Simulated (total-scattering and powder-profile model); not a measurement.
# G(r) of MgO with X-rays and with neutrons

MgO in the hexagonal space group P6₃mc, a = 3.308 Å and c = 4.983 Å (computed by DFT). Both functions were computed from this structure, cut at Q = 25 Å⁻¹.

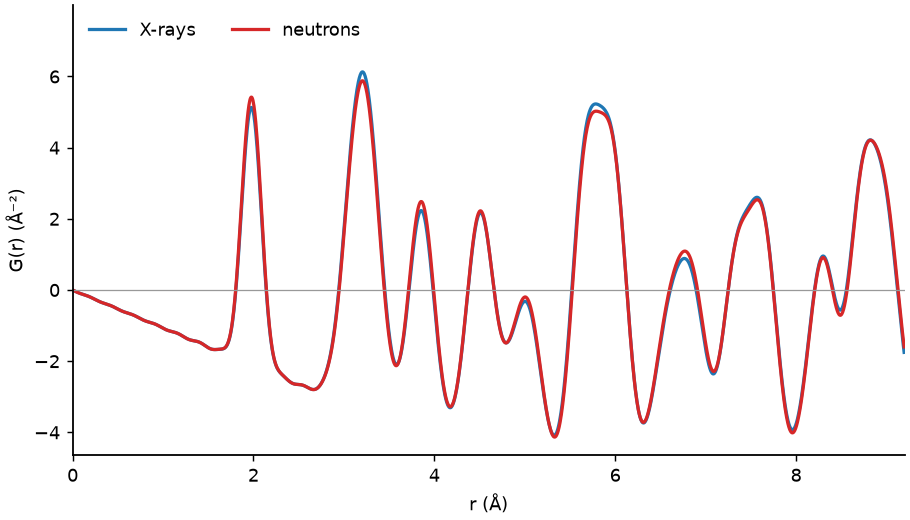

Every pair of atoms contributes at the same distance to both curves, but not with the same weight, since it counts by the product of what both atoms scatter. Mg–Mg pairs, nearest at 3.14 Å, have a weight of 1.44 with X-rays and 0.92 with neutrons (1 would be a pair of average scatterers). X-rays weigh atoms by their electrons (Mg 12 and O 8), neutrons by nuclear scattering lengths (Mg 5.4 fm and O 5.8 fm). MgO normally takes another structure (Fm3̄m).
